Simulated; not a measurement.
# Bands by layer and vacuum level of monolayer HfS3, part 3 of 3

Aim: the bands that angle-resolved photoemission would see on monolayer HfS3, and the vacuum level. Spin–orbit coupling is left out of the bands unless a step names it.

DFT, LDA, plane-wave PAW, default files, scalar-relativistic.

So far, gap on the k-mesh (eV): step 2 (the crystal that the slab is cut from) 0.935.

## 4. Bands by layer (continued)

Regions along c: top from 11.8 to 17.2 Å, middle from 9.0 to 11.8 Å. The top region's edge passes close to a layer, so the weights are only a guide.

States with weight above 0.08 nearest the zero at X of the zone, within the window kept, -5.9 to 4.7 eV (levels that the program groups as degenerate share a row):

| E (eV) | weight, total | weight, top | weight, middle |
| --- | --- | --- | --- |
| -1.82 | 1.00 | 0.23 | 0.53 |
| -1.82 | 1.00 | 0.24 | 0.53 |
| -0.61 | 1.00 | 0.39 | 0.22 |
| -0.61 | 1.00 | 0.39 | 0.22 |
| -0.26 | 1.00 | 0.34 | 0.32 |
| -0.26 | 1.00 | 0.34 | 0.32 |
| 1.43 | 1.00 | 0.43 | 0.13 |
| 1.43 | 1.00 | 0.43 | 0.13 |
| 1.81 | 1.00 | 0.27 | 0.45 |
| 1.81 | 1.00 | 0.27 | 0.45 |

States with weight above 0.08 nearest the zero at Γ of the zone, within the window kept, -5.9 to 4.7 eV (levels that the program groups as degenerate share a row):

| E (eV) | weight, total | weight, top | weight, middle |
| --- | --- | --- | --- |
| -2.11 | 1.00 | 0.13 | 0.74 |
| -1.06 | 1.00 | 0.25 | 0.50 |
| -0.78 | 1.00 | 0.31 | 0.38 |
| -0.64 | 1.00 | 0.41 | 0.18 |
| -0.47 | 1.00 | 0.43 | 0.13 |
| -0.35 | 1.00 | 0.46 | 0.08 |
| -0.20 | 1.00 | 0.09 | 0.81 |
| 0.00 | 1.00 | 0.19 | 0.62 |
| 1.04 | 1.00 | 0.26 | 0.47 |
| 1.85 | 1.00 | 0.27 | 0.45 |

States with weight above 0.08 nearest the zero at Y of the zone, within the window kept, -5.9 to 4.7 eV (levels that the program groups as degenerate share a row):

| E (eV) | weight, total | weight, top | weight, middle |
| --- | --- | --- | --- |
| -5.18 | 2.00 | 0.90 | 0.20 |
| -4.03 | 2.00 | 0.56 | 0.88 |
| -3.04 | 2.00 | 0.18 | 1.63 |
| -2.85 | 2.00 | 0.63 | 0.73 |
| -2.05 | 2.00 | 0.91 | 0.17 |
| -1.83 | 2.00 | 0.26 | 1.48 |
| -0.79 | 2.00 | 0.71 | 0.57 |
| 3.72 | 2.00 | 0.55 | 0.90 |
| 3.85 | 2.00 | 0.48 | 1.02 |
| 4.36 | 2.00 | 0.72 | 0.55 |

States with weight above 0.08 nearest the zero at S of the zone, within the window kept, -5.9 to 4.7 eV (levels that the program groups as degenerate share a row):

| E (eV) | weight, total | weight, top | weight, middle |
| --- | --- | --- | --- |
| -3.93 | 2.00 | 0.60 | 0.80 |
| -3.58 | 2.00 | 0.64 | 0.71 |
| -3.14 | 2.00 | 0.94 | 0.12 |
| -2.88 | 2.00 | 0.97 | 0.07 |
| -2.13 | 2.00 | 0.23 | 1.53 |
| -1.46 | 2.00 | 0.49 | 1.01 |
| -1.04 | 2.00 | 0.70 | 0.59 |
| 1.58 | 2.00 | 0.93 | 0.14 |
| 3.56 | 2.00 | 0.42 | 1.15 |
| 3.75 | 2.00 | 0.48 | 1.04 |

The largest force component on a free atom is 0.113 eV/Å. The relaxation held a dispersion term that this run leaves out, so the two needn't agree; the term doesn't enter the levels.

## 5. Core levels by total-energy differences

System of this step: HfS3. The cell holds 16 atoms: 12 S and 4 Hf. Its edges and angles: a = 5.134 Å, b = 7.198 Å, c = 20.853 Å, α = 90.0°, β = 90.0°, γ = 90.0°. It derives from HfS3. How the cell was made: sheets cut from a layered crystal; 1 sheet. Regions: L1, 4 atoms (4 S); L2, 2 atoms (2 Hf); L3, 2 atoms (2 S); in, 4 atoms (2 S and 2 Hf); rest, 4 atoms (4 S). Vacuum lies along c.

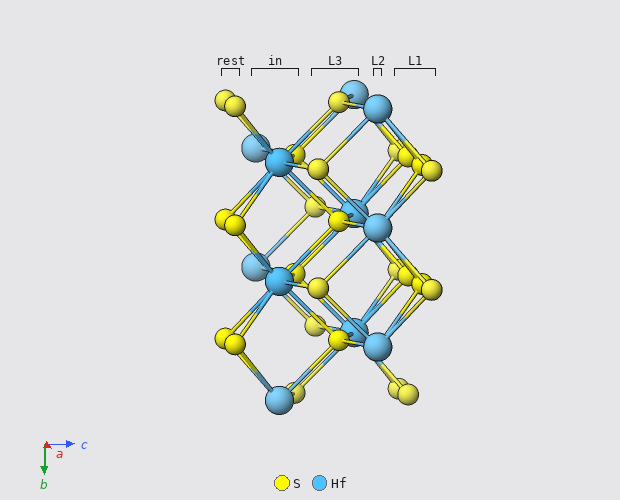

The cell of this step (sulfur yellow, hafnium blue). Some periodic images of atoms are drawn too.

XPS shifts tell sites apart. Each chosen atom gets a core hole in a self-consistent pass of its own, in a cell repeated 1×2×1 to part the hole from its images.

Contents of input.yaml:

```yaml
crystal:
  lattice:
    - [5.134011512, 0.0, 0.0]
    - [0.0, 7.1977689, 0.0]
    - [0.0, 0.0, 20.8527257907]
  atoms:
    - { symbol: S, position: [0.3358467729, 0.125, 0.6348446722] }
    - { symbol: S, position: [0.3358467729, 0.625, 0.6348446722] }
    - { symbol: S, position: [0.9292386045, 0.125, 0.6348349436] }
    - { symbol: S, position: [0.9292386045, 0.625, 0.6348349436] }
    - { symbol: Hf, position: [0.1325628549, 0.375, 0.5631086752] }
    - { symbol: Hf, position: [0.1325628549, 0.875, 0.5631086752] }
    - { symbol: S, position: [0.6325569951, 0.375, 0.5236992391] }
    - { symbol: S, position: [0.6325569951, 0.875, 0.5236992391] }
    - { symbol: S, position: [0.1325619689, 0.125, 0.4763007609] }
    - { symbol: S, position: [0.1325619689, 0.625, 0.4763007609] }
    - { symbol: Hf, position: [0.6325561091, 0.125, 0.4368913248] }
    - { symbol: Hf, position: [0.6325561091, 0.625, 0.4368913248] }
    - { symbol: S, position: [0.8358803595, 0.375, 0.3651650564] }
    - { symbol: S, position: [0.8358803595, 0.875, 0.3651650564] }
    - { symbol: S, position: [0.4292721911, 0.375, 0.3651553278] }
    - { symbol: S, position: [0.4292721911, 0.875, 0.3651553278] }
kpoints:
  mp_grid: { grid: [6, 4, 1] }
scf:
  occupations: { method: fermi_dirac, width: 0.02 }
  n_extra_bands: 8
hamiltonian:
  xc: lda
  pseudopotentials: { kind: paw }
output:
  forces: true
  write_potential: true
  volumetric_format: []
  core_levels:
    shells: { Hf: "4f", S: "2p" }
    counted_from: conduction_bottom
    add_spin: false
```

Command:

```
$ dft run input.yaml --threads 4 --pin off --max-ram 12288MiB --backend cpu --events-out ev --progress --plain --runs-dir out
```

Numbers of over 12 decimals in the logs are rounded to 6 here.

Log:

```text
[...]
Crystal: 16 atoms, lattice volume = 770.580 Å³
Basis set: ecut = 420 eV, 15081 PW (Γ)
Bands: 96, of which v1, the nominal top of the filled ones, is band 88 counted from 1 (87 counted from 0)
Symmetry: 8 space group operations
[...]
k-points: 12 of 24
[...]
SCF iter   1: F=—  HF=-72361.512709 eV  |F-HF|=—  |Δ(HF+E_count)|=         —  Δρ=5.11e-3  dr2=4.96e-1  ethr=1.77e-3  ⟨swp⟩=8.0  Hψ=5157  notcnv=0
[...]
SCF iter   9: F=-72361.434759 eV  HF=-72361.434759 eV  |F-HF|=3.35e-9  |Δ(HF+E_count)|=   3.99e-8  Δρ=1.04e-6  dr2=1.70e-8  ethr=5.68e-11  ⟨swp⟩=17.0  Hψ=9624  notcnv=0
SCF 1 converged in 9 iterations: F = -72361.434759 eV  dr2 = 1.70e-8
[...]
── core hole 1/4: 2p of S 0 ──
── 2p of S 0: 162.157 eV over the cell without the hole, in 12 iterations ──
── core hole 2/4: 2p of S 2 ──
── 2p of S 2: 162.157 eV over the cell without the hole, in 12 iterations ──
── core hole 3/4: 4f of Hf 4 ──
── 4f of Hf 4: 16.651 eV over the cell without the hole, in 12 iterations ──
── core hole 4/4: 2p of S 6 ──
── 2p of S 6: 161.846 eV over the cell without the hole, in 10 iterations ──
SCF converged after 9 iterations
Free energy (F): -72361.434759 eV
[...]
Internal energy: -72361.434759 eV  (E = F + TS)
E sigma→0 (E₀):  -72361.434759 eV
Fermi energy:    0.765534 eV
[...]
--- Forces (eV/Å), atoms counted from 1 ---
  atom   1  S     -0.00225362    -0.00000000     0.11263294
  atom   2  S     -0.00225362    -0.00000000     0.11263294
  atom   3  S      0.00237472     0.00000000     0.11283491
  atom   4  S      0.00237472     0.00000000     0.11283491
  atom   5  Hf    -0.00016469     0.00000000     0.06790912
  atom   6  Hf    -0.00016469     0.00000000     0.06790912
  atom   7  S      0.00003971     0.00000000     0.02521213
  atom   8  S      0.00003971     0.00000000     0.02521213
  atom   9  S     -0.00003971    -0.00000000    -0.02521213
  atom  10  S     -0.00003971    -0.00000000    -0.02521213
  atom  11  Hf     0.00016469    -0.00000000    -0.06790912
  atom  12  Hf     0.00016469    -0.00000000    -0.06790912
  atom  13  S     -0.00237472    -0.00000000    -0.11283491
  atom  14  S     -0.00237472    -0.00000000    -0.11283491
  atom  15  S      0.00225362     0.00000000    -0.11263294
  atom  16  S      0.00225362     0.00000000    -0.11263294
  max |Σ_I F_I| component: 8.67e-19 eV/Å
--- Band table (eV; the first three rows and the last of 12) ---
  k-point 0: bands = [... 84 lower, -0.2276, -0.1021, 0.0401, 0.2456, 1.2845, 2.0978, 3.8818, 3.9646, ... 4 higher]
  k-point 1: bands = [... 84 lower, -0.5216, -0.4832, -0.1283, 0.0697, 1.8478, 2.6462, 3.6418, 3.6721, ... 4 higher]
  k-point 2: bands = [... 84 lower, -0.5149, -0.5149, -0.3110, -0.3110, 2.8257, 2.8257, 3.3031, 3.3031, ... 4 higher]
  k-point 11: bands = [... 84 lower, -0.5131, -0.5131, -0.5130, -0.5130, 1.7522, 1.7522, 1.7523, 1.7523, ... 4 higher]
--- Core levels from the conduction bottom, as differences alone (as output.core_levels.counted_from types it; a hole's nearest image at 5.1 Å) ---
  the holes have no spin, as output.core_levels.add_spin types it
  atom         alike  shell      binding/eV   shift/eV difference/eV images/eV   SCF
  S 0              4     2p               –     +0.000       162.157         –    12
  S 2              4     2p               –     +0.000       162.157         –    12
  Hf 4             4     4f               –     +0.000        16.651         –    12
  S 6              4     2p               –     -0.311       161.846         –    10
  the dataset of S with a 2p hole: scattering error 0.001 eV (0.001 eV in the local channel); free atom: scalar-relativistic, large and small components
  the two lines of S's 2p: 2p1/2 +0.804 eV and 2p3/2 -0.402 eV off its levels, 1 : 2 in strength
  the dataset of Hf with a 4f hole: scattering error 0.038 eV; free atom: scalar-relativistic, large and small components
  the two lines of Hf's 4f: 4f5/2 +0.952 eV and 4f7/2 -0.714 eV off its levels, 3 : 4 in strength
```

Elapsed: 77 s, on 4 threads of Intel Xeon Gold 6455B (Sapphire Rapids), shared host; peak memory 2.2 GiB; 5 min of CPU time.

This step gave:

```
free energy         : -72361.4348 eV
symmetry operations : 8
```

Each level is the free energy with the hole less that without it. The electron stays in the lowest empty state, so these are excitation energies, not binding energies. The hole's nearest image is 5.1 Å away, and the holes carry no spin, so absolute levels are rough.

| atom | region | shell | level (eV) | shift (eV) | potential at nucleus, shift (V) | j lines (eV) | doubts |
| --- | --- | --- | --- | --- | --- | --- | --- |
| S1 | layer 1 | 2p | 162.16 | +0.31 | +0.96 | 162.96 / 161.75 | - |
| S3 | layer 1 | 2p | 162.16 | +0.31 | +0.96 | 162.96 / 161.75 | - |
| Hf5 | layer 2 | 4f | 16.65 | - | +0.00 | 17.60 / 15.94 | dataset error 0.04 eV |
| S7 | layer 3 | 2p | 161.85 | +0.00 | +0.00 | 162.65 / 161.44 | - |

Levels of p, d and f shells are means over their two j lines, weighted by degeneracy; the splitting comes from the atom's own solve. Shifts count from the last listed atom of each element. With the electron kept in the cell, its attraction to the hole differs by site and enters these shifts. A higher potential at the nucleus binds core electrons more tightly, so that column is a rough initial-state shift.

The intensity has structure finer than the step of the table below, so its rows give means over 0.5 eV, whole bins alone (the curve runs from 160 to 164 eV). Peaks (eV: height): 161.68: 100, 162.89: 50.0.

The S 2p lines of the listed atoms alone (other atoms of the cell aren't counted), as Gaussians 0.5 eV wide, no depth weighting. Table of intensity by S 2p level; means over each step:

| S 2p level (eV) | intensity (%) |
| --- | --- |
| 160.5 | 0.0244 |
| 161.0 | 8.72 |
| 161.5 | 75.2 |
| 162.0 | 47.9 |
| 162.5 | 22.2 |
| 163.0 | 40.1 |
| 163.5 | 3.90 |
| 164.0 | 0.00461 |

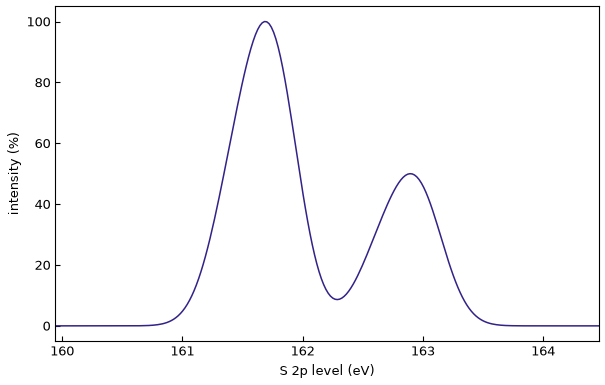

Intensity, plotted against S 2p level.

## 6. Constant-energy maps

System of this step: HfS3. The cell holds 8 atoms: 6 S and 2 Hf. Its edges and angles: a = 5.134 Å, b = 3.599 Å, c = 20.853 Å, α = 90.0°, β = 90.0°, γ = 90.0°. It derives from HfS3. How the cell was made: sheets cut from a layered crystal; 1 sheet. Regions: L1, 2 atoms (2 S); L2, 1 atom (1 Hf); L3, 1 atom (1 S); in, 2 atoms (1 S and 1 Hf); rest, 2 atoms (2 S). Vacuum lies along c.

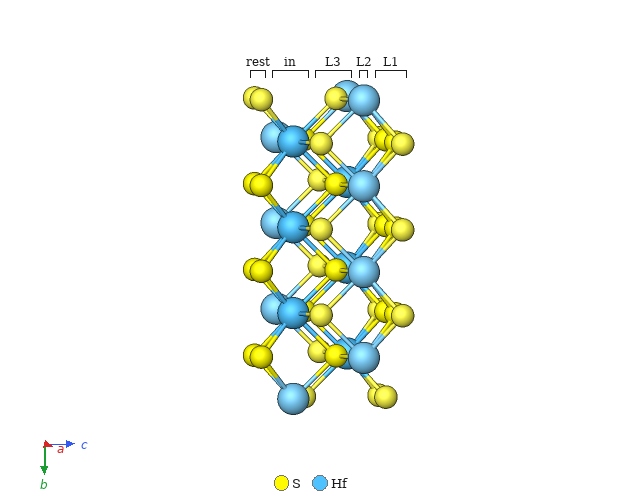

The cell of this step (sulfur yellow, hafnium blue). 1×3×1 cells are drawn. Some periodic images of atoms are drawn too.

Analysers record intensity over the zone at fixed energy, so the same weights are taken on a square grid of wave vectors.

Contents of input.yaml:

```yaml
crystal:
  lattice:
    - [5.134011512, 0.0, 0.0]
    - [0.0, 3.59888445, 0.0]
    - [0.0, 0.0, 20.8527257907]
  atoms:
    - { symbol: S, position: [0.3358467729, 0.25, 0.6348446722] }
    - { symbol: S, position: [0.9292386045, 0.25, 0.6348349436] }
    - { symbol: Hf, position: [0.1325628549, 0.75, 0.5631086752] }
    - { symbol: S, position: [0.6325569951, 0.75, 0.5236992391] }
    - { symbol: S, position: [0.1325619689, 0.25, 0.4763007609] }
    - { symbol: Hf, position: [0.6325561091, 0.25, 0.4368913248] }
    - { symbol: S, position: [0.8358803595, 0.75, 0.3651650564] }
    - { symbol: S, position: [0.4292721911, 0.75, 0.3651553278] }
kpoints:
  mp_grid: { grid: [6, 8, 1] }
scf:
  occupations: { method: fermi_dirac, width: 0.02 }
  n_extra_bands: 11
hamiltonian:
  xc: lda
  pseudopotentials: { kind: paw }
output:
  forces: true
  write_potential: true
  volumetric_format: []
  eigenstates:
    kpoints:
      - [0.1158942, 0.3802518, 0.0]
      - [0.2264074, 0.3802518, 0.0]
      - [0.3369207, 0.3802518, 0.0]
      - [0.4474339, 0.3802518, 0.0]
      - [-0.4420529, 0.3802518, 0.0]
      - [-0.3315397, 0.3802518, 0.0]
      # [... 73 more points ...]
      - [-0.1105132, 0.0, 0.0]
      - [0.0, 0.0, 0.0]
    e_range: [-3.0, 1.5]
    unfold:
      supercell_matrix: [[1, 0, 0], [0, 1, 0], [0, 0, 1]]
      layers:
        axis: 3
        edges: [0.173334, 0.432773, 0.567227, 0.567618, 0.826665]
```

Log:

```text
[...]
Crystal: 8 atoms, lattice volume = 385.290 Å³
Basis set: ecut = 420 eV, 7517 PW (Γ)
Bands: 55, of which v1, the nominal top of the filled ones, is band 44 counted from 1 (43 counted from 0)
Symmetry: 4 space group operations
[...]
k-points: 20 of 48
[...]
SCF iter   1: F=—  HF=-36180.756752 eV  |F-HF|=—  |Δ(HF+E_count)|=         —  Δρ=5.11e-3  dr2=2.46e-1  ethr=1.77e-3  ⟨swp⟩=8.6  Hψ=5263  notcnv=0  defer=1
[...]
SCF iter   8: F=-36180.717379 eV  HF=-36180.717379 eV  |F-HF|=2.53e-9  |Δ(HF+E_count)|=   4.73e-8  Δρ=2.52e-6  dr2=2.64e-8  ethr=1.14e-10  ⟨swp⟩=18.4  Hψ=9862  notcnv=0
SCF 1 converged in 8 iterations: F = -36180.717379 eV  dr2 = 2.64e-8
[...]
SCF converged after 8 iterations
Free energy (F): -36180.717379 eV
[...]
Internal energy: -36180.717379 eV  (E = F + TS)
E sigma→0 (E₀):  -36180.717379 eV
Fermi energy:    0.765498 eV
[...]
--- Forces (eV/Å), atoms counted from 1 ---
  atom   1  S     -0.00224853     0.00000000     0.11265598
  atom   2  S      0.00236882    -0.00000000     0.11285856
  atom   3  Hf    -0.00016492    -0.00000000     0.06789354
  atom   4  S      0.00003948    -0.00000000     0.02523488
  atom   5  S     -0.00003948    -0.00000000    -0.02523488
  atom   6  Hf     0.00016492    -0.00000000    -0.06789354
  atom   7  S     -0.00236882     0.00000000    -0.11285856
  atom   8  S      0.00224853    -0.00000000    -0.11265598
  max |Σ_I F_I| component: 4.34e-19 eV/Å
--- Band table (eV; the first three rows and the last of 20) ---
  k-point 0: bands = [... 40 lower, -0.2276, -0.1022, 0.0401, 0.2455, 1.2845, 2.0978, 3.8818, 4.0724, ... 7 higher]
  k-point 1: bands = [... 40 lower, -0.5260, -0.5217, -0.1283, 0.0696, 1.8477, 2.6462, 3.9303, 4.2067, ... 7 higher]
  k-point 2: bands = [... 40 lower, -0.8911, -0.6783, -0.5150, -0.3111, 2.8257, 3.3031, 4.2600, 4.3473, ... 7 higher]
  k-point 19: bands = [... 40 lower, -1.2091, -1.2091, -0.7977, -0.7977, 1.8301, 1.8301, 3.8041, 3.8041, ... 7 higher]
```

Run time: 15 s. Hardware: 4 threads; peak memory 1.3 GiB; 58 s of CPU time.

Numbers from this step:

* free energy: -36180.7174 eV
* symmetry operations: 4

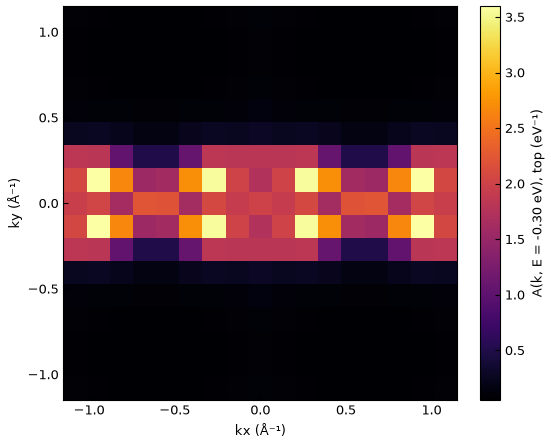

A(k, E = -0.30 eV), top over kx and ky. Zero: valence-band maximum; centre [0, 0, 0]; axes [1, 0, 0], [0, 1, 0].

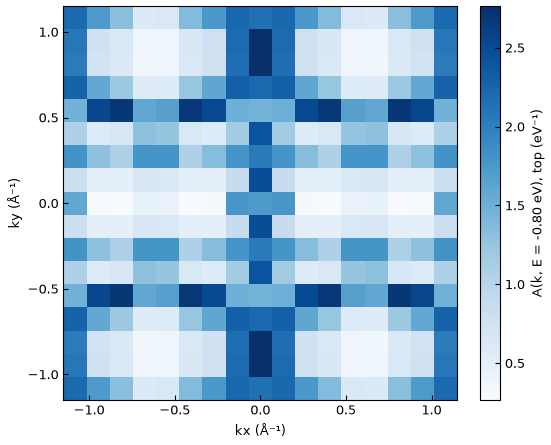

A(k, E = -0.80 eV), top over kx and ky. Zero: valence-band maximum; centre [0, 0, 0]; axes [1, 0, 0], [0, 1, 0].

Levels are drawn here with a half width of 0.08 eV, so heights of A(k,E) don't compare between steps with other widths.

In the map at -0.30 eV the intensity peaks 0.96 Å⁻¹ from the map's centre (the map runs past the first zone), and 24 % of the points pass 30 % of that peak; the grid step of 0.14 Å⁻¹ is coarse against sharp contours.

## 7. What came out

```json
{
  "ionisation potential": "6.14 eV",
  "electron affinity (Kohn–Sham)": "5.10 eV",
  "S core shifts among the listed atoms, from the last listed one": "+0.00 to +0.31 eV"
}
```

**Reading.** The valence top of monolayer HfS3 lies 6.14 eV below the vacuum and the lowest empty level 5.10 eV. The gap on the path is direct at Γ. The scalar-relativistic gap is 0.10 eV wider than in the crystal as given, the usual direction, since the bands that disperse along the stacking narrow in few sheets; relaxation of the sheet may add to it. Core shifts: S +0.00 to +0.31 eV. Among the sites run, the most bound S 2p level is that of S3 (layer 1), tied with S1, bonded to 2 Hf and 1 S; the least bound, 0.31 eV shallower, that of S7 (layer 3), bonded to 4 Hf. That is the order that electronegative neighbours give as a rule, though screening of the hole enters too. These are excitation energies with the electron kept in the cell, so its attraction to the hole, which differs by site, enters the order. At 21.2 eV the valence spectrum has its highest listed peaks within 9.05 eV at 0.9 eV (S 3p) and 3.8 eV (S 3p). At 1486.7 eV the valence spectrum has its highest listed peak within 13 eV at 11.5 eV (Hf 4f). The shell named is the one with most of the intensity, cross sections included, not always the one with most states there. In the main run, from 1486.7 eV towards hard X-rays the S 3s share grows by 25 points, as its cross section falls more slowly with photon energy than those of the shells it gains on. The structure comes from a computed Materials Project entry, not from a measurement. The in-plane lattice is the parent's, not this functional's own, and band edges are sensitive to such strain. Semilocal functionals put filled localised shells such as Hf 4f too near the top of the filled states. Spin–orbit coupling is left out, which matters for the heavy atoms here. The affinity uses the Kohn–Sham gap, which is too small, so the true affinity is lower and the true ionisation potential usually higher.

[Logs are printed without paths, hosts, clocks, repeated set-up lines and the standing remarks that a program may print on its own settings, such as how far it seeks lower states.]

[Hosts, paths, dates, database ids (printed as entryN), source tags and the programs' standing remarks are cut or masked in the printed files.]

[Maps of the electrostatic potential energy from the program leave out the sawtooth potential of an applied field or a dipole correction, so their vacuum need not be flat; work functions include it.]
